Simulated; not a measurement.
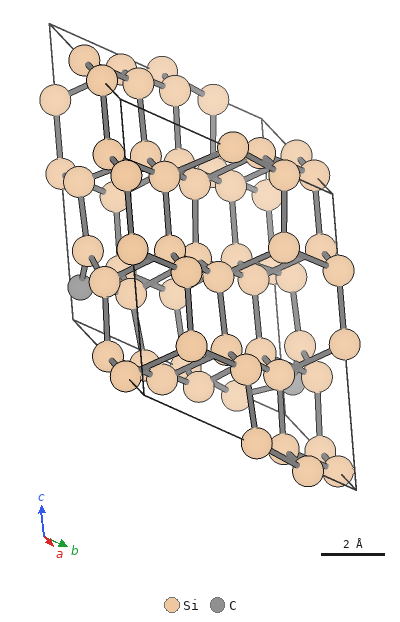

Figure 1. The structure as given in the input (ball-and-stick view of the cell of the calculation, seen slightly off an axis). Near neighbours in the crystal (not all of them lie inside the picture): Si has 4 Si at 2.29 to 2.47 Å; Si has 1 C at 1.82 Å and 3 Si at 2.33 to 2.47 Å; Si has 1 C at 1.75 Å and 2 Si at 2.29 Å; C has 3 Si at 1.75 to 1.82 Å.

Nudged elastic band of Si$_{32}$C (part 1 of 3)

- system: Si$_{32}$C (defect cell, 33 atoms in the cell)
- method: DFT PBE, scalar-relativistic, plane waves, PAW, no spin polarisation

The structure derives from an entry of the Crystallography Open Database.

**Input file**
```yaml
crystal:
  lattice:
    - [-5.4696767048, 5.4696767048, -5.4696767048]
    - [5.4696767048, 5.4696767048, 5.4696767048]
    - [5.4696767048, -5.4696767048, -5.4696767048]
  atoms:
    - { symbol: Si, position: [0.2447288496, 0.7463523885, 0.7534146345] }
    - { symbol: Si, position: [-0.0028896613, -1.02057e-05, 0.7410434237] }
    - { symbol: Si, position: [0.4995773262, 0.7389491489, 0.4998880948] }
    - { symbol: Si, position: [0.7607716921, 0.261373601, 0.7610880662] }
    - { symbol: Si, position: [0.261876782, -2.29104e-05, 0.5320151446] }
    - { symbol: Si, position: [0.4926467238, 0.4920497254, 0.7418791564] }
    - { symbol: Si, position: [0.0069606171, 0.2537874231, 0.4988008466] }
    - { symbol: Si, position: [0.7533762388, 0.7461653559, 0.2450139036] }
    - { symbol: Si, position: [0.5328846925, -4.43512e-05, 0.2632558621] }
    - { symbol: Si, position: [0.7416579768, 0.4915244577, 0.4915594126] }
    - { symbol: Si, position: [-0.0106090154, 0.7747315613, -0.0109202831] }
    - { symbol: Si, position: [0.2146657947, 0.2253951581, 0.2144028168] }
    - { symbol: Si, position: [0.0009065592, 0.5080689229, 0.2499910912] }
    - { symbol: Si, position: [0.7405249621, -2.8163e-06, -0.0026405876] }
    - { symbol: Si, position: [0.4983146215, 0.2536061851, 0.0068228419] }
    - { symbol: Si, position: [0.2502822787, 0.5085579334, 0.0003347911] }
    - { symbol: Si, position: [0.2508013928, 0.5001048278, 0.750360681] }
    - { symbol: Si, position: [-0.0113105308, 0.7447708549, 0.7344083579] }
    - { symbol: Si, position: [0.4811489886, 0.4716758324, 0.4810328385] }
    - { symbol: Si, position: [0.7497177213, 7.0277e-05, 0.7500283081] }
    - { symbol: Si, position: [0.2537443855, 0.7428325885, 0.5080856924] }
    - { symbol: Si, position: [0.5109142543, 0.2572730629, 0.7650600291] }
    - { symbol: Si, position: [0.0005705613, 4.7433e-06, 0.4928753739] }
    - { symbol: Si, position: [0.7508157903, 0.4997768471, 0.2500089088] }
    - { symbol: Si, position: [0.5080341027, 0.742327641, 0.2538706697] }
    - { symbol: Si, position: [0.7654898638, 0.2577666384, 0.5115457678] }
    - { symbol: Si, position: [0.0097578966, 0.5286851679, 0.0096292127] }
    - { symbol: Si, position: [0.3115989117, 0.000151863, 0.3113119881] }
    - { symbol: Si, position: [-0.0103046713, 0.2545862463, 0.2442630783] }
    - { symbol: Si, position: [0.7350796663, 0.7453990753, -0.010366296] }
    - { symbol: Si, position: [0.492300397, 2.8163e-06, 0.0014468443] }
    - { symbol: Si, position: [0.243931009, 0.2551782553, -0.0103269463] }
    - { symbol: C, position: [0.1537586587, 6.12738e-05, 0.1483837688] }
basis:
  ecutwfc: 420
  xc_grid: 2
kpoints:
  mp_grid: { grid: [2, 2, 2], shift: [0.5, 0.5, 0.5] }
hamiltonian:
  xc: pbe
scf:
  occupations: { method: gaussian, width: 0.02 }
output:
  forces: true
neb:
  images: 5
  f_tol: 0.05
  max_iterations: 70
  order_check: false
  final_atoms:
    - { symbol: Si, position: [0.257672359, 0.7461293303, 0.7419658973] }
    - { symbol: Si, position: [-2.8163e-06, -0.0014468443, 0.757699603] }
    - { symbol: Si, position: [0.5002231529, 0.7499910912, 0.4991842097] }
    - { symbol: Si, position: [0.7427269371, 0.2349399709, 0.7390857457] }
    - { symbol: Si, position: [0.2546009247, 0.010366296, 0.5149203337] }
    - { symbol: Si, position: [0.5283241676, 0.5189671615, 0.7688510114] }
    - { symbol: Si, position: [-7.0277e-05, 0.2499716919, 0.5002822787] }
    - { symbol: Si, position: [0.7454137537, 0.7557369217, 0.2603046713] }
    - { symbol: Si, position: [0.4713148321, -0.0096292127, 0.2402421034] }
    - { symbol: Si, position: [0.7422333616, 0.4884542322, 0.4845101362] }
    - { symbol: Si, position: [-0.000151863, 0.6886880119, -0.0615989117] }
    - { symbol: Si, position: [0.2552291451, 0.2655916421, 0.2613105308] }
    - { symbol: Si, position: [-4.7433e-06, 0.5071246261, 0.2494294387] }
    - { symbol: Si, position: [0.7448217447, 0.0103269463, 0.006068991] }
    - { symbol: Si, position: [0.4998951722, 0.249639319, -0.0008013928] }
    - { symbol: Si, position: [0.2571674115, 0.4919143076, -0.0037443855] }
    - { symbol: Si, position: [0.2610508511, 0.5001119052, 0.7504226738] }
    - { symbol: Si, position: [4.43512e-05, 0.7367441379, 0.7171153075] }
    - { symbol: Si, position: [0.5084755423, 0.5084405874, 0.5083420232] }
    - { symbol: Si, position: [0.7463938149, -0.0068228419, 0.7516853785] }
    - { symbol: Si, position: [0.2538346441, 0.7549860964, 0.4966237612] }
    - { symbol: Si, position: [0.5079502746, 0.2581208436, 0.7573532762] }
    - { symbol: Si, position: [2.8163e-06, 0.0026405876, 0.5094750379] }
    - { symbol: Si, position: [0.7462125769, 0.5011991534, 0.2430393829] }
    - { symbol: Si, position: [0.4919310771, 0.7500089088, 0.2490934408] }
    - { symbol: Si, position: [0.738626399, 0.2389119338, 0.4892283079] }
    - { symbol: Si, position: [2.29104e-05, 0.4679848554, -0.011876782] }
    - { symbol: Si, position: [0.2252684387, 0.0109202831, 0.2606090154] }
    - { symbol: Si, position: [1.02057e-05, 0.2589565763, 0.2528896613] }
    - { symbol: Si, position: [0.7746048419, 0.7855971832, 0.0353342053] }
    - { symbol: Si, position: [0.4914420666, -0.0003347911, -0.0002822787] }
    - { symbol: Si, position: [0.2536476115, 0.2465853655, 0.0052711504] }
    - { symbol: C, position: [-6.12738e-05, -0.1483837688, 0.0962413413] }
```

Run as:
```bash
dft run input.yaml --threads 4 --pin off --max-ram 10240MiB --backend cpu --events-out ev --progress --plain --runs-dir out
```

**Log**
```
Warning: neb: disabling space-group detection — the band's intermediate images generally break the endpoint symmetry, so no spatial operation reduces the k-mesh or symmetrises the density, except that a semilocal band can use its path's symmetry ahead of convergence; time reversal is kept, so that k and −k are solved as one point where they differ and the mesh holds both, and exact exchange and, on two spinor components, a DFT+U term hold to it where the run has them: on two components no moment then forms, and a state that bears one, which a typed moment (crystal.atoms[].spin; refused beside efield: under a hybrid functional) reaches, can lie lower, under hf by electronvolts; crystal.symmetry.detect: false (a key that needs symmetry detection or time reversal refuses this as the deck is read) with time_reversal: false beside it drops time reversal too
Engine: dft, x86_64-unknown-linux-gnu
Pseudopotentials: kind: paw
Pseudopotential: Si, paw, valence charge 4, recommended cutoff 420 eV (normal), Si.paw
Pseudopotential: C, paw, valence charge 4, recommended cutoff 420 eV (normal), C.paw
Functional definition: PBE
  parameter kappa = 0.804
  parameter beta = 0.06672455060314922
  exchange = pbe_x(kappa = kappa, mu = beta*pi^2/3)
  correlation = pbe_c(beta = beta)
parallel-image band execution: 4 concurrent image workers
NEB image 0
Crystal: 33 atoms, lattice volume = 654.553 Å³
Basis set: ecut = 420 eV, 12839 PW (Γ), exchange–correlation on 128×128×128 points (8 copies of the dense FFT grid, shifted against one another)
Bands: 99, of which v1, the nominal top of the filled ones, is band 66 counted from 1 (65 counted from 0)
Symmetry: 1 space group operations
k-points: 4 of 8 (time reversal used)
Non-local potential: Si, projectors of the file, l = 0: 2, l = 1: 2, l = 2: 2
Non-local potential: C, projectors of the file, l = 0: 2, l = 1: 2, l = 2: 1
PAW form: soft (Blöchl's): semilocal exchange-correlation on the pseudo side does not see the compensation charge
PAW one-centre angular grid: Si, 110 points (default); XC on 64 Gauss nodes
PAW one-centre angular grid: C, 110 points (default); XC on 64 Gauss nodes
Initial density: superposition of atomic densities (neutral atoms: chi_scale 0, normalization atom), corrected by the library's trained network
Initial wavefunctions: pseudopotential atomic-orbital guess
Functional: x = pbe(κ = 0.804, μ = 0.2195149727645171), c = pbe(β = 0.06672455060314922)
SCF iter   1: F=—  HF=-20593.356422 eV  |F-HF|=—  |Δ(HF+E_count)|=         —  Δρ=3.12e-3  dr2=1.16e-1  ethr=1.77e-3  ⟨swp⟩=6.5  Hψ=1917  notcnv=0  defer=69
preconditioner: auto → Resta (q_TF=auto, 2.089 Å⁻¹)  ε∞=5.5  [insulator: Δε(μ)=0.199 eV  Ē_g=7.893 eV  σ=0.020 eV  W_gap=1.00  n_scr=86 (ndim 8)  ℏωp=16.7 eV  f_vac=0.000  D(μ)=0.00/eV (n_scr^D=0)  ε∞_Penn≈5.5]
SCF iter   2: F=—  HF=-20593.340800 eV  |F-HF|=—  |Δ(HF+E_count)|=   1.56e-2  Δρ=1.37e-3  dr2=1.94e-2  ethr=8.77e-5  ⟨swp⟩=2.8  Hψ=758  notcnv=0  defer=98
SCF iter   3: F=—  HF=-20593.339425 eV  |F-HF|=—  |Δ(HF+E_count)|=   1.38e-3  Δρ=6.94e-4  dr2=4.77e-3  ethr=1.47e-5  ⟨swp⟩=2.0  Hψ=577  notcnv=0  defer=101
SCF iter   4: F=—  HF=-20593.339241 eV  |F-HF|=—  |Δ(HF+E_count)|=   1.84e-4  Δρ=1.99e-4  dr2=3.74e-4  ethr=3.61e-6  ⟨swp⟩=2.0  Hψ=559  notcnv=0  defer=101
SCF iter   5: F=—  HF=-20593.339379 eV  |F-HF|=—  |Δ(HF+E_count)|=   1.37e-4  Δρ=5.44e-5  dr2=2.49e-5  ethr=2.84e-7  ⟨swp⟩=2.0  Hψ=559  notcnv=0  defer=101
SCF iter   6: F=—  HF=-20593.339530 eV  |F-HF|=—  |Δ(HF+E_count)|=   1.51e-4  Δρ=1.21e-5  dr2=1.70e-6  ethr=1.89e-8  ⟨swp⟩=2.0  Hψ=586  notcnv=0  defer=101
SCF iter   7: F=—  HF=-20593.339531 eV  |F-HF|=—  |Δ(HF+E_count)|=   1.45e-6  Δρ=3.02e-6  dr2=1.00e-7  ethr=1.29e-9  ⟨swp⟩=2.0  Hψ=609  notcnv=0  defer=101
SCF iter   8: F=-20593.339531 eV  HF=-20593.339531 eV  |F-HF|=1.35e-9  |Δ(HF+E_count)|=   7.64e-8  Δρ=7.27e-7  dr2=6.92e-9  ethr=7.58e-11  ⟨swp⟩=4.0  Hψ=1204  notcnv=0
SCF 1 converged in 8 iterations: F = -20593.339531 eV  dr2 = 6.92e-9
  greatest PAW one-centre occupation: 0.668 electrons in one spin orbital (limit 2), on the Si atom at site 27 (counted from 0), in its partial waves of l = 0
NSCF: frozen V_eff on 4 k-points
NEB image 6
SCF iter   1: F=—  HF=-20593.356429 eV  |F-HF|=—  |Δ(HF+E_count)|=         —  Δρ=3.12e-3  dr2=1.16e-1  ethr=1.77e-3  ⟨swp⟩=6.5  Hψ=1911  notcnv=0  defer=69
SCF iter   2: F=—  HF=-20593.340808 eV  |F-HF|=—  |Δ(HF+E_count)|=   1.56e-2  Δρ=1.37e-3  dr2=1.94e-2  ethr=8.78e-5  ⟨swp⟩=2.8  Hψ=758  notcnv=0  defer=98
SCF iter   3: F=—  HF=-20593.339401 eV  |F-HF|=—  |Δ(HF+E_count)|=   1.41e-3  Δρ=6.94e-4  dr2=4.77e-3  ethr=1.47e-5  ⟨swp⟩=2.0  Hψ=577  notcnv=0  defer=101
SCF iter   4: F=—  HF=-20593.339201 eV  |F-HF|=—  |Δ(HF+E_count)|=   2.00e-4  Δρ=1.99e-4  dr2=3.75e-4  ethr=3.61e-6  ⟨swp⟩=2.0  Hψ=559  notcnv=0  defer=101
SCF iter   5: F=—  HF=-20593.339326 eV  |F-HF|=—  |Δ(HF+E_count)|=   1.25e-4  Δρ=5.46e-5  dr2=2.51e-5  ethr=2.84e-7  ⟨swp⟩=2.0  Hψ=559  notcnv=0  defer=101
SCF iter   6: F=—  HF=-20593.339530 eV  |F-HF|=—  |Δ(HF+E_count)|=   2.04e-4  Δρ=1.23e-5  dr2=1.72e-6  ethr=1.90e-8  ⟨swp⟩=2.0  Hψ=586  notcnv=0  defer=101
SCF iter   7: F=—  HF=-20593.339531 eV  |F-HF|=—  |Δ(HF+E_count)|=   1.47e-6  Δρ=3.03e-6  dr2=1.02e-7  ethr=1.30e-9  ⟨swp⟩=2.0  Hψ=609  notcnv=0  defer=101
SCF iter   8: F=-20593.339531 eV  HF=-20593.339531 eV  |F-HF|=1.33e-9  |Δ(HF+E_count)|=   7.73e-8  Δρ=7.32e-7  dr2=7.04e-9  ethr=7.58e-11  ⟨swp⟩=4.0  Hψ=1204  notcnv=0
SCF 2 converged in 8 iterations: F = -20593.339531 eV  dr2 = 7.04e-9
[... from here on the iterations of each SCF are left out, up to the last one ...]
NSCF: frozen V_eff on 4 k-points
NEB end point (image 0): max|allowed force component| = 1.321e-2 eV/Å (the criterion of neb.relax_end_points is 1.000e-2)
NEB end point (image 6): max|allowed force component| = 1.321e-2 eV/Å (the criterion of neb.relax_end_points is 1.000e-2)
NEB image 1
preconditioner: auto → Resta (q_TF=auto, 2.089 Å⁻¹)  ε∞=5.5  [insulator: Δε(μ)=0.189 eV  Ē_g=7.896 eV  σ=0.020 eV  W_gap=1.00  n_scr=86 (ndim 8)  ℏωp=16.7 eV  f_vac=0.000  D(μ)=0.00/eV (n_scr^D=0)  ε∞_Penn≈5.5]
SCF 3 converged in 8 iterations: F = -20592.807529 eV  dr2 = 1.01e-8
NEB image 2
preconditioner: auto → Resta (q_TF=auto, 2.089 Å⁻¹)  ε∞=5.5  [insulator: Δε(μ)=0.252 eV  Ē_g=7.887 eV  σ=0.020 eV  W_gap=1.00  n_scr=86 (ndim 8)  ℏωp=16.7 eV  f_vac=0.000  D(μ)=0.00/eV (n_scr^D=0)  ε∞_Penn≈5.5]
SCF 4 converged in 7 iterations: F = -20591.816788 eV  dr2 = 1.12e-8
NEB image 3
preconditioner: auto → Resta (q_TF=auto, 2.089 Å⁻¹)  ε∞=5.5  [insulator: Δε(μ)=0.369 eV  Ē_g=7.881 eV  σ=0.020 eV  W_gap=1.00  n_scr=86 (ndim 8)  ℏωp=16.7 eV  f_vac=0.000  D(μ)=0.00/eV (n_scr^D=0)  ε∞_Penn≈5.5]
SCF 5 converged in 7 iterations: F = -20591.312316 eV  dr2 = 1.51e-8
NEB image 4
preconditioner: auto → Resta (q_TF=auto, 2.089 Å⁻¹)  ε∞=5.5  [insulator: Δε(μ)=0.290 eV  Ē_g=7.886 eV  σ=0.020 eV  W_gap=1.00  n_scr=86 (ndim 8)  ℏωp=16.7 eV  f_vac=0.000  D(μ)=0.00/eV (n_scr^D=0)  ε∞_Penn≈5.5]
SCF 6 converged in 7 iterations: F = -20591.802695 eV  dr2 = 1.17e-8
NEB image 5
preconditioner: auto → Resta (q_TF=auto, 2.089 Å⁻¹)  ε∞=5.5  [insulator: Δε(μ)=0.236 eV  Ē_g=7.896 eV  σ=0.020 eV  W_gap=1.00  n_scr=86 (ndim 8)  ℏωp=16.7 eV  f_vac=0.000  D(μ)=0.00/eV (n_scr^D=0)  ε∞_Penn≈5.5]
SCF 7 converged in 7 iterations: F = -20592.793745 eV  dr2 = 7.24e-9
NEB iter   1: max|band force component| = 4.175e0 eV/Å  barrier→ = 2.0272 eV  barrier← = 2.0272 eV  Δτ_max = 0.1630 Å  (52 SCF iters)
NEB image 1
Initial density: handed on by an earlier stage of this run
Initial wavefunctions: those handed on with the density
preconditioner: auto → Resta (q_TF=auto, 2.089 Å⁻¹)  ε∞=5.5  [insulator: Δε(μ)=0.252 eV  Ē_g=7.891 eV  σ=0.020 eV  W_gap=1.00  n_scr=86 (ndim 8)  ℏωp=16.7 eV  f_vac=0.000  D(μ)=0.00/eV (n_scr^D=0)  ε∞_Penn≈5.5]
SCF 8 converged in 6 iterations: F = -20593.106989 eV  dr2 = 7.96e-8
NEB image 2
preconditioner: auto → Resta (q_TF=auto, 2.089 Å⁻¹)  ε∞=5.5  [insulator: Δε(μ)=0.378 eV  Ē_g=7.883 eV  σ=0.020 eV  W_gap=1.00  n_scr=86 (ndim 8)  ℏωp=16.7 eV  f_vac=0.000  D(μ)=0.00/eV (n_scr^D=0)  ε∞_Penn≈5.5]
SCF 9 converged in 7 iterations: F = -20592.503458 eV  dr2 = 1.41e-8
NEB image 3
preconditioner: auto → Resta (q_TF=auto, 2.089 Å⁻¹)  ε∞=5.5  [insulator: Δε(μ)=0.525 eV  Ē_g=7.875 eV  σ=0.020 eV  W_gap=1.00  n_scr=86 (ndim 8)  ℏωp=16.7 eV  f_vac=0.000  D(μ)=0.00/eV (n_scr^D=0)  ε∞_Penn≈5.5]
SCF 10 converged in 8 iterations: F = -20592.112895 eV  dr2 = 7.56e-8
NEB image 4
preconditioner: auto → Resta (q_TF=auto, 2.089 Å⁻¹)  ε∞=5.5  [insulator: Δε(μ)=0.373 eV  Ē_g=7.881 eV  σ=0.020 eV  W_gap=1.00  n_scr=86 (ndim 8)  ℏωp=16.7 eV  f_vac=0.000  D(μ)=0.00/eV (n_scr^D=0)  ε∞_Penn≈5.5]
SCF 11 converged in 7 iterations: F = -20592.461174 eV  dr2 = 1.08e-8
NEB image 5
preconditioner: auto → Resta (q_TF=auto, 2.089 Å⁻¹)  ε∞=5.5  [insulator: Δε(μ)=0.274 eV  Ē_g=7.890 eV  σ=0.020 eV  W_gap=1.00  n_scr=86 (ndim 8)  ℏωp=16.7 eV  f_vac=0.000  D(μ)=0.00/eV (n_scr^D=0)  ε∞_Penn≈5.5]
SCF 12 converged in 7 iterations: F = -20593.081442 eV  dr2 = 4.83e-9
NEB iter   2: max|band force component| = 2.532e0 eV/Å  barrier→ = 1.2266 eV  barrier← = 1.2266 eV  Δτ_max = 0.1098 Å  (35 SCF iters)
[... from here on the SCF iterations and repeated set-up lines of each step are left out, up to the last step ...]
NEB image 1
SCF 13 converged in 7 iterations: F = -20593.251245 eV  dr2 = 7.03e-8
NEB image 2
SCF 14 converged in 7 iterations: F = -20592.870166 eV  dr2 = 7.15e-9
NEB image 3
SCF 15 converged in 7 iterations: F = -20592.433878 eV  dr2 = 8.32e-8
NEB image 4
SCF 16 converged in 7 iterations: F = -20592.793114 eV  dr2 = 6.92e-9
NEB image 5
SCF 17 converged in 7 iterations: F = -20593.219041 eV  dr2 = 6.07e-8
NEB iter   3: max|band force component| = 1.071e0 eV/Å  barrier→ = 0.9057 eV  barrier← = 0.9057 eV  Δτ_max = 0.1238 Å  (35 SCF iters)
NEB image 1
SCF 18 converged in 6 iterations: F = -20593.259104 eV  dr2 = 6.86e-9
NEB image 2
SCF 19 converged in 7 iterations: F = -20592.950531 eV  dr2 = 6.18e-8
NEB image 3
SCF 20 converged in 8 iterations: F = -20592.637492 eV  dr2 = 1.54e-8
NEB image 4
SCF 21 converged in 7 iterations: F = -20592.894800 eV  dr2 = 9.88e-8
NEB image 5
SCF 22 converged in 6 iterations: F = -20593.228440 eV  dr2 = 7.85e-9
NEB iter   4: max|band force component| = 4.322e-1 eV/Å  barrier→ = 0.7020 eV  barrier← = 0.7020 eV  CI = image 3  Δτ_max = 0.1735 Å  (34 SCF iters)
NEB image 1
SCF 23 converged in 6 iterations: F = -20593.242594 eV  dr2 = 7.30e-8
NEB image 2
SCF 24 converged in 7 iterations: F = -20592.904259 eV  dr2 = 4.52e-8
NEB image 3
SCF 25 converged in 8 iterations: F = -20592.722379 eV  dr2 = 6.78e-8
NEB image 4
SCF 26 converged in 7 iterations: F = -20592.877596 eV  dr2 = 4.33e-8
NEB image 5
SCF 27 converged in 6 iterations: F = -20593.217753 eV  dr2 = 6.15e-8
NEB iter   5: max|band force component| = 4.873e-1 eV/Å  barrier→ = 0.6172 eV  barrier← = 0.6172 eV  CI = image 3  Δτ_max = 0.0693 Å  (34 SCF iters)
NEB image 1
SCF 28 converged in 6 iterations: F = -20593.251638 eV  dr2 = 8.77e-9
NEB image 2
SCF 29 converged in 7 iterations: F = -20592.903619 eV  dr2 = 4.80e-8
NEB image 3
SCF 30 converged in 7 iterations: F = -20592.734599 eV  dr2 = 6.95e-8
NEB image 4
SCF 31 converged in 7 iterations: F = -20592.908498 eV  dr2 = 3.05e-8
NEB image 5
SCF 32 converged in 6 iterations: F = -20593.233818 eV  dr2 = 1.39e-8
NEB iter   6: max|band force component| = 4.775e-1 eV/Å  barrier→ = 0.6049 eV  barrier← = 0.6049 eV  CI = image 3  Δτ_max = 0.0347 Å  (33 SCF iters)
NEB image 1
SCF 33 converged in 5 iterations: F = -20593.252215 eV  dr2 = 4.82e-8
```

Cost: the PBE path search behind this (33 atoms in its input) needed 14 min of wall time on 4 threads of Intel Xeon at 2.5 GHz (Skylake/Cascade Lake), with a peak memory of 2.8 GiB. The host was shared, and the program was a development build.
